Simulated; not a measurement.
Run report: Ni28H, geometry relaxation (part 1 of 4)

System: Ni28H (slab, 29 atoms in the cell).
Method: DFT PBE+D3(BJ), scalar-relativistic, plane waves, PAW, spin-polarised.

The structure derives from an entry of the Crystallography Open Database. The input holds or restrains some coordinates. Forces given for the steps count only the free coordinates.

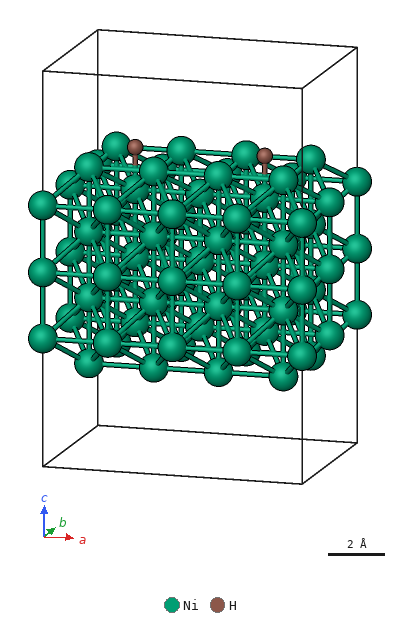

Figure 1. The structure as given in the input (ball-and-stick view of the 2 × 1 repeat of the cell, with the vacuum cut short, seen slightly off an axis). An atom can appear more than once, as a periodic image.

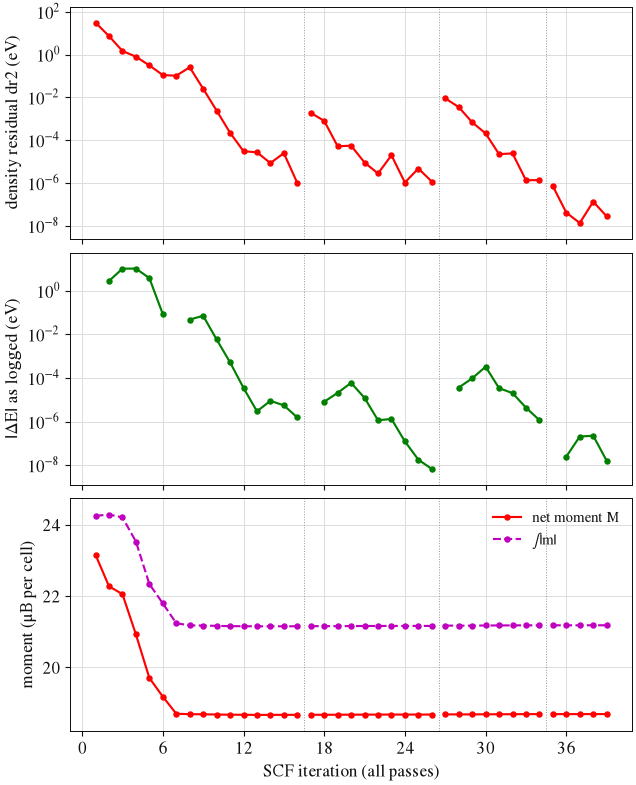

Figure 2. Convergence of the self-consistent field: density residual dr2, size of the energy change and magnetic moment against the SCF iteration. The dotted lines part the SCF passes of the relaxation: geometry steps, rejected trials and re-solves on a re-selected basis. The passes take 16, 10, 8 and 5 iterations. The net moment goes from 23.2 to 18.7 μB per cell.

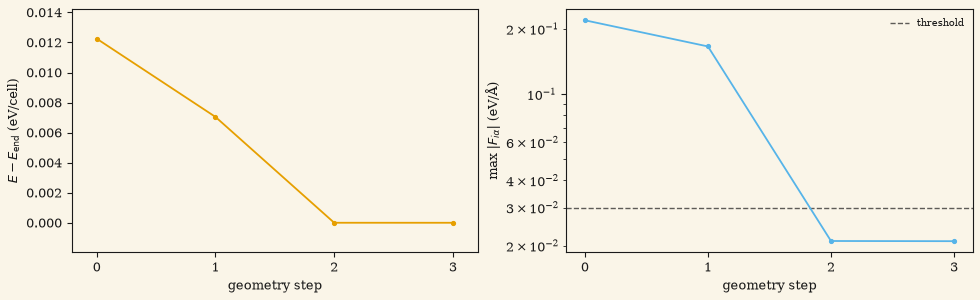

Figure 3. Progress of the restrained relaxation, step by step (the first geometry is step 0 here and step 1 in the log).

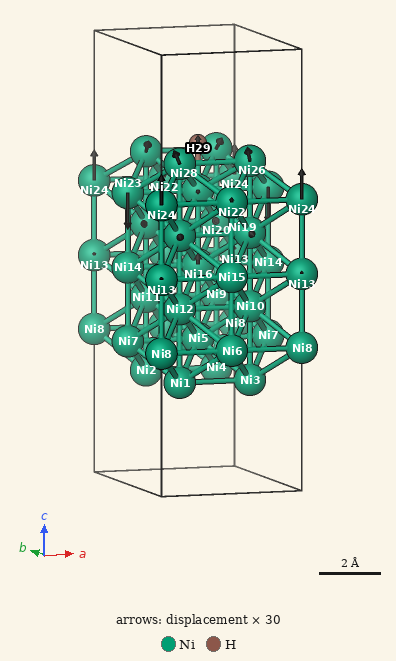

Figure 4. The starting structure with the displacements as black arrows, magnified 30 times (ball-and-stick view of the cell of the calculation, with the vacuum cut short, seen slightly off an axis). The atom that moves furthest is Ni23 (0.042 Å). Largest moves by element: Ni 0.042 Å, H 0.009 Å. The cell doesn't change. Among the contacts that change: Ni14–Ni23 2.497 → 2.456 Å, Ni13–Ni24 2.497 → 2.529 Å, Ni16–Ni21 2.497 → 2.478 Å, Ni17–Ni28 2.405 → 2.422 Å. Over 3 geometry steps the energy falls by 12.3 meV per cell of the calculation. The largest force component goes from 0.22 to 0.021 eV/Å. (Atoms are counted from 1 in the order of the input.)

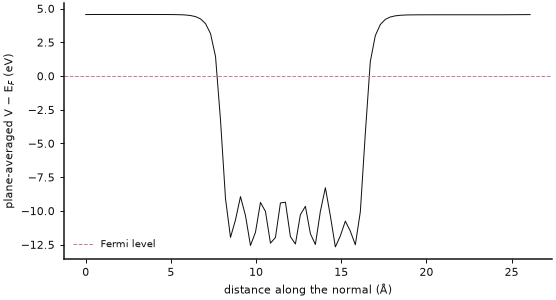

Figure 5. Plane average of the electrostatic potential energy of an electron across the cell, from the Fermi level. The vacuum level lies 4.54 eV above the Fermi level on the upper side and 4.56 eV on the lower.

The input and output of the run follow.

### Input
```yaml
crystal:
  lattice:
    - [4.9188979658, 0.0, 0.0]
    - [0.0, 6.9563722152, 0.0]
    - [0.0, 0.0, 26.3783469487]
  atoms:
    - { symbol: Ni, position: [0.25, 0.25, 0.3222339905], spin: 0.86 }
    - { symbol: Ni, position: [0.25, 0.75, 0.3222339905], spin: 0.86 }
    - { symbol: Ni, position: [0.75, 0.25, 0.3222339905], spin: 0.86 }
    - { symbol: Ni, position: [0.75, 0.75, 0.3222339905], spin: 0.86 }
    - { symbol: Ni, position: [0.5, 0.5, 0.3688526999], spin: 0.78 }
    - { symbol: Ni, position: [0.5, 0.0, 0.3688526999], spin: 0.78 }
    - { symbol: Ni, position: [0.0, 0.5, 0.3688526999], spin: 0.78 }
    - { symbol: Ni, position: [0.0, 0.0, 0.3688526999], spin: 0.78 }
    - { symbol: Ni, position: [0.75, 0.75, 0.4154714094], spin: 0.78 }
    - { symbol: Ni, position: [0.75, 0.25, 0.4154714094], spin: 0.78 }
    - { symbol: Ni, position: [0.25, 0.75, 0.4154714094], spin: 0.78 }
    - { symbol: Ni, position: [0.25, 0.25, 0.4154714094], spin: 0.78 }
    - { symbol: Ni, position: [0.0, 0.0, 0.4624007202], spin: 0.73 }
    - { symbol: Ni, position: [0.0, 0.5, 0.4624007202], spin: 0.73 }
    - { symbol: Ni, position: [0.5, 0.0, 0.4624007202], spin: 0.73 }
    - { symbol: Ni, position: [0.5, 0.5, 0.4624007202], spin: 0.73 }
    - { symbol: Ni, position: [0.25, 0.25, 0.5086906398], spin: 0.78 }
    - { symbol: Ni, position: [0.25, 0.75, 0.5086906398], spin: 0.78 }
    - { symbol: Ni, position: [0.75, 0.25, 0.5086906398], spin: 0.78 }
    - { symbol: Ni, position: [0.75, 0.75, 0.5086906398], spin: 0.78 }
    - { symbol: Ni, position: [0.5, 0.5, 0.5570721047], spin: 0.78 }
    - { symbol: Ni, position: [0.5, 0.0, 0.5570721047], spin: 0.78 }
    - { symbol: Ni, position: [0.0, 0.5, 0.5570721047], spin: 0.78 }
    - { symbol: Ni, position: [0.0, 0.0, 0.5570721047], spin: 0.78 }
    - { symbol: Ni, position: [0.75, 0.75, 0.5998558777], spin: 0.86 }
    - { symbol: Ni, position: [0.75, 0.25, 0.5998558777], spin: 0.86 }
    - { symbol: Ni, position: [0.25, 0.75, 0.5998558777], spin: 0.86 }
    - { symbol: Ni, position: [0.25, 0.25, 0.5998558777], spin: 0.86 }
    - { symbol: H, position: [0.5, 0.5, 0.6165362254], spin: 1.0 }
basis:
  ecutwfc: 420
kpoints:
  mp_grid: { grid: [6, 4, 1] }
hamiltonian:
  xc: pbe
  dispersion: d3bj
scf:
  occupations: { method: gaussian, width: 0.1 }
output:
  forces: true
  eigenvalues: true
  populations: true
magnetization:
  spin_polarized: true
relax:
  adjacent_minimum: "off"
  f_tol: 0.03
  max_steps: 70
  constraints: [{ sites: [0, 1, 2, 3, 4, 5, 6, 7, 8, 9, 10, 11] }]
efield:
  axis: 3
  dipole_correction: true
```

Launch command:
```bash
dft run input.yaml --threads 8 --pin off --max-ram 22528MiB --backend cpu --events-out ev --progress --plain --runs-dir out
```

### The program's output
```
Engine: dft, x86_64-unknown-linux-gnu
Pseudopotentials: kind: paw
Pseudopotential: Ni, paw, valence charge 18, recommended cutoff 420 eV (normal), Ni.paw
Pseudopotential: H, paw, valence charge 1, recommended cutoff 420 eV (normal), H.paw
Functional definition: PBE
  parameter kappa = 0.804
  parameter beta = 0.06672455060314922
  exchange = pbe_x(kappa = kappa, mu = beta*pi^2/3)
  correlation = pbe_c(beta = beta)
Crystal: 29 atoms, lattice volume = 902.606 Å³
Basis set: ecut = 420 eV, 17667 PW (Γ), exchange–correlation on 72×96×360 points (8 copies of the dense FFT grid, shifted against one another)
Bands: 317, of which v1, the nominal top of the filled ones, is band 253 counted from 1 (252 counted from 0)
Symmetry: 4 space group operations
k-points: 12 of 24
Non-local potential: Ni, projectors of the file, l = 0: 3, l = 1: 2, l = 2: 3, l = 3: 1
Non-local potential: H, projectors of the file, l = 0: 2, l = 1: 1
PAW form: soft (Blöchl's): semilocal exchange-correlation on the pseudo side does not see the compensation charge
PAW one-centre angular grid: Ni, 590 points (default); XC on 64 Gauss nodes
PAW one-centre angular grid: H, 110 points (default); XC on 64 Gauss nodes
Initial density: superposition of atomic densities (neutral atoms: chi_scale 0, normalization atom)
Starting moments: Σ|m| = 23.28 μB on 29 of 29 sites
Initial wavefunctions: pseudopotential atomic-orbital guess
Functional: x = pbe(κ = 0.804, μ = 0.2195149727645171), c = pbe(β = 0.06672455060314922)
SCF iter   1: F=—  HF=-163501.042405 eV  |F-HF|=—  |Δ(HF+E_count)|=         —  Δρ=3.09e-2 (↑1.51e-2 ↓3.09e-2)  dr2=3.09e1  dr2_m=2.02e0  M=23.153 μB ∫|m|=24.245 μB  β_m=1.00  ethr=3.10e-3  p=-0.000 e·Å  D=-1.58e-8 V/Å  ΔV_dip=0.00 eV  dr2_dipole=4.29e-4  V_vac-E_F(+/−)=7.15/7.15 eV  ⟨swp⟩=9.0  Hψ=37487  notcnv=0  defer=653
Mixer restart at iter 1: flushing history
efield: sawtooth ramp at fractional position 0.9194 (placed from the atoms, in the widest stretch of the axis that holds none; the zero of the levels goes with the place), width 0.1000; the density the first Hamiltonian is built on has a dipole p = -0.000 e·Å; the dipole correction subtracts the counter field D = -1.58e-8 V/Å, which shifts the + side's vacuum level by +0.00 eV against the − side's; the planar-averaged density in the ramp window peaks in size at 4.7e-6 e/Å³
preconditioner: auto → LDOS  [metal: Δε(μ)=0.004 eV  Ē_g=7.514 eV  σ=0.100 eV  W_gap=0.02  n_scr=226 (ndim 8)  ℏωp=20.7 eV  f_vac=0.608  D(μ)=53.62/eV (n_scr^D=564)]
spin=Collinear: LDOS preconditioning applied to the charge; magnetization (m = ρ↑ − ρ↓) channel mixes plain (no charge-response kernel on spin).
SCF iter   2: F=—  HF=-163503.841026 eV  |F-HF|=—  |Δ(HF+E_count)|=    2.80e0  Δρ=1.48e-2 (↑1.48e-2 ↓1.45e-2)  dr2=7.24e0  dr2_m=5.84e-2  M=22.272 μB ∫|m|=24.283 μB  β_m=0.31  ethr=3.10e-3  p=-0.005 e·Å  D=-1.02e-3 V/Å  ΔV_dip=0.03 eV  dr2_dipole=1.47e-3  V_vac-E_F(+/−)=6.09/6.07 eV  ⟨swp⟩=2.7  Hψ=12864  notcnv=0  defer=1113
density mixer auto → msr1: a metal under ldos (density of states about μ 3.61 of a free-electron gas's, 226 screened modes)
SCF iter   3: F=—  HF=-163514.136912 eV  |F-HF|=—  |Δ(HF+E_count)|=    1.03e1  Δρ=7.04e-3 (↑5.32e-3 ↓7.04e-3)  dr2=1.46e0  dr2_m=5.45e-2  M=22.051 μB ∫|m|=24.202 μB  β_m=0.43  ethr=1.43e-3  p=-0.003 e·Å  D=-5.62e-4 V/Å  ΔV_dip=0.01 eV  dr2_dipole=1.29e-5  V_vac-E_F(+/−)=5.54/5.52 eV  ⟨swp⟩=3.0  Hψ=12336  notcnv=0  defer=1136
SCF iter   4: F=—  HF=-163524.510739 eV  |F-HF|=—  |Δ(HF+E_count)|=    1.04e1  Δρ=9.06e-3 (↑3.91e-3 ↓9.06e-3)  dr2=7.92e-1  dr2_m=1.26e-1  M=20.924 μB ∫|m|=23.527 μB  β_m=0.71  ethr=2.90e-4  p=0.005 e·Å  D=9.52e-4 V/Å  ΔV_dip=-0.03 eV  dr2_dipole=3.77e-4  V_vac-E_F(+/−)=4.88/4.91 eV  ⟨swp⟩=2.3  Hψ=11552  notcnv=0  defer=1138
SCF iter   5: F=—  HF=-163528.323100 eV  |F-HF|=—  |Δ(HF+E_count)|=    3.81e0  Δρ=5.31e-3 (↑2.63e-3 ↓5.31e-3)  dr2=3.10e-1  dr2_m=4.17e-2  M=19.704 μB ∫|m|=22.335 μB  β_m=0.78  ethr=1.57e-4  p=0.009 e·Å  D=1.82e-3 V/Å  ΔV_dip=-0.05 eV  dr2_dipole=3.81e-3  V_vac-E_F(+/−)=4.64/4.69 eV  ⟨swp⟩=2.2  Hψ=13712  notcnv=0  defer=1140
SCF iter   6: F=—  HF=-163528.408284 eV  |F-HF|=—  |Δ(HF+E_count)|=   8.52e-2  Δρ=3.34e-3 (↑1.63e-3 ↓3.34e-3)  dr2=1.10e-1  dr2_m=2.27e-2  M=19.179 μB ∫|m|=21.794 μB  β_m=0.85  ethr=6.14e-5  p=0.013 e·Å  D=2.57e-3 V/Å  ΔV_dip=-0.07 eV  dr2_dipole=4.72e-3  V_vac-E_F(+/−)=4.59/4.66 eV  ⟨swp⟩=2.1  Hψ=12212  notcnv=0  defer=1139
SCF iter   7: F=—  HF=-163528.430105 eV  |F-HF|=—  |Δ(HF+E_count)|=         —  Δρ=3.27e-3 (↑1.97e-3 ↓3.27e-3)  dr2=1.02e-1  dr2_m=2.71e-2  M=18.701 μB ∫|m|=21.237 μB  β_m=0.85  ethr=2.18e-5  p=0.002 e·Å  D=3.31e-4 V/Å  ΔV_dip=-0.01 eV  dr2_dipole=8.07e-3  V_vac-E_F(+/−)=4.54/4.55 eV  ⟨swp⟩=2.8  Hψ=15882  notcnv=0  defer=1139
SCF iter   8: F=—  HF=-163528.477641 eV  |F-HF|=—  |Δ(HF+E_count)|=   4.75e-2  Δρ=3.94e-3 (↑2.80e-3 ↓3.94e-3)  dr2=2.53e-1  dr2_m=4.59e-3  M=18.687 μB ∫|m|=21.176 μB  β_m=0.62  ethr=2.02e-5  p=0.014 e·Å  D=2.73e-3 V/Å  ΔV_dip=-0.07 eV  dr2_dipole=6.11e-3  V_vac-E_F(+/−)=4.45/4.52 eV  ⟨swp⟩=2.4  Hψ=14288  notcnv=0  defer=1139
SCF iter   9: F=—  HF=-163528.406697 eV  |F-HF|=—  |Δ(HF+E_count)|=   7.09e-2  Δρ=1.05e-3 (↑8.17e-4 ↓1.05e-3)  dr2=2.52e-2  dr2_m=4.52e-4  M=18.685 μB ∫|m|=21.171 μB  β_m=0.71  ethr=2.02e-5  p=0.010 e·Å  D=1.92e-3 V/Å  ΔV_dip=-0.05 eV  dr2_dipole=9.22e-4  V_vac-E_F(+/−)=4.49/4.54 eV  ⟨swp⟩=2.1  Hψ=12527  notcnv=0  defer=1140
SCF iter  10: F=—  HF=-163528.400876 eV  |F-HF|=—  |Δ(HF+E_count)|=   5.82e-3  Δρ=3.47e-4 (↑2.61e-4 ↓3.47e-4)  dr2=2.41e-3  dr2_m=3.00e-5  M=18.678 μB ∫|m|=21.163 μB  β_m=0.58  ethr=5.00e-6  p=0.007 e·Å  D=1.48e-3 V/Å  ΔV_dip=-0.04 eV  dr2_dipole=4.92e-5  V_vac-E_F(+/−)=4.52/4.56 eV  ⟨swp⟩=2.0  Hψ=10779  notcnv=0  defer=1140
SCF iter  11: F=—  HF=-163528.400354 eV  |F-HF|=—  |Δ(HF+E_count)|=   5.22e-4  Δρ=1.31e-4 (↑5.76e-5 ↓1.31e-4)  dr2=2.22e-4  dr2_m=3.09e-5  M=18.672 μB ∫|m|=21.154 μB  β_m=0.53  ethr=4.77e-7  p=0.007 e·Å  D=1.43e-3 V/Å  ΔV_dip=-0.04 eV  dr2_dipole=2.73e-5  V_vac-E_F(+/−)=4.52/4.56 eV  ⟨swp⟩=2.1  Hψ=11760  notcnv=0  defer=1140
SCF iter  12: F=—  HF=-163528.400319 eV  |F-HF|=—  |Δ(HF+E_count)|=   3.48e-5  Δρ=6.04e-5 (↑3.98e-5 ↓6.04e-5)  dr2=3.05e-5  dr2_m=8.63e-6  M=18.671 μB ∫|m|=21.153 μB  β_m=0.59  ethr=4.39e-8  p=0.007 e·Å  D=1.42e-3 V/Å  ΔV_dip=-0.04 eV  dr2_dipole=3.65e-9  V_vac-E_F(+/−)=4.53/4.56 eV  ⟨swp⟩=2.2  Hψ=12516  notcnv=0  defer=1140
SCF iter  13: F=—  HF=-163528.400322 eV  |F-HF|=—  |Δ(HF+E_count)|=   2.94e-6  Δρ=5.05e-5 (↑3.12e-5 ↓5.05e-5)  dr2=2.69e-5  dr2_m=4.64e-6  M=18.667 μB ∫|m|=21.149 μB  β_m=0.58  ethr=6.05e-9  p=0.007 e·Å  D=1.40e-3 V/Å  ΔV_dip=-0.04 eV  dr2_dipole=3.62e-7  V_vac-E_F(+/−)=4.52/4.56 eV  ⟨swp⟩=2.7  Hψ=14643  notcnv=0  defer=1140
SCF iter  14: F=—  HF=-163528.400331 eV  |F-HF|=—  |Δ(HF+E_count)|=   8.87e-6  Δρ=2.49e-5 (↑1.24e-5 ↓2.49e-5)  dr2=8.53e-6  dr2_m=1.33e-6  M=18.668 μB ∫|m|=21.150 μB  β_m=0.79  ethr=5.33e-9  p=0.007 e·Å  D=1.39e-3 V/Å  ΔV_dip=-0.04 eV  dr2_dipole=1.52e-6  V_vac-E_F(+/−)=4.52/4.56 eV  ⟨swp⟩=2.0  Hψ=10595  notcnv=0  defer=1140
SCF iter  15: F=—  HF=-163528.400336 eV  |F-HF|=—  |Δ(HF+E_count)|=   5.51e-6  Δρ=3.78e-5 (↑1.72e-5 ↓3.78e-5)  dr2=2.46e-5  dr2_m=1.10e-6  M=18.669 μB ∫|m|=21.151 μB  β_m=0.56  ethr=1.69e-9  p=0.007 e·Å  D=1.40e-3 V/Å  ΔV_dip=-0.04 eV  dr2_dipole=2.07e-6  V_vac-E_F(+/−)=4.52/4.56 eV  ⟨swp⟩=2.0  Hψ=10883  notcnv=0  defer=1140
SCF iter  16: F=-163528.400334 eV  HF=-163528.400335 eV  |F-HF|=8.66e-7  |Δ(HF+E_count)|=   1.53e-6  Δρ=8.32e-6 (↑3.75e-6 ↓8.32e-6)  dr2=1.00e-6  dr2_m=6.97e-8  M=18.669 μB ∫|m|=21.151 μB  ethr=1.69e-9  p=0.007 e·Å  D=1.39e-3 V/Å  ΔV_dip=-0.04 eV  dr2_dipole=3.63e-8  V_vac-E_F(+/−)=4.52/4.56 eV  ⟨swp⟩=15.7  Hψ=45388  notcnv=0
SCF 1 converged in 16 iterations: F = -163528.400334 eV  dr2 = 1.00e-6
  greatest PAW one-centre occupation: 1.001 electrons in one spin orbital (limit 2), on the Ni atom at site 2 (counted from 0), in its partial waves of l = 1
relax step   1: F+E_penalty+E_count = -163528.40033404 eV  Δ(F+E_penalty+E_count) = +0.000e0 eV  max|allowed force component| = 2.192e-1 eV/Å  Δτ_max = 0.0000 Å  (16 SCF iters, dr2 threshold 2.25e-5 eV, accepted)
Initial density: handed on by an earlier stage of this run
Starting moments: Σ|m| = 23.28 μB on 29 of 29 sites; this step starts from the density that it was given
Initial wavefunctions: those handed on with the density
iter 1 solved again at ethr=4.05e-7 eV; its pass at ethr=3.10e-3 eV (dr2=2.04e-3 eV) is discarded
```

The PBE+D3(BJ) relaxation behind this (29 atoms in its input) needed 18 min (wall time) on 8 threads of Intel Xeon at 2.5 GHz (Skylake/Cascade Lake), with a peak memory of 11 GiB. The host was shared, and the program was a development build.
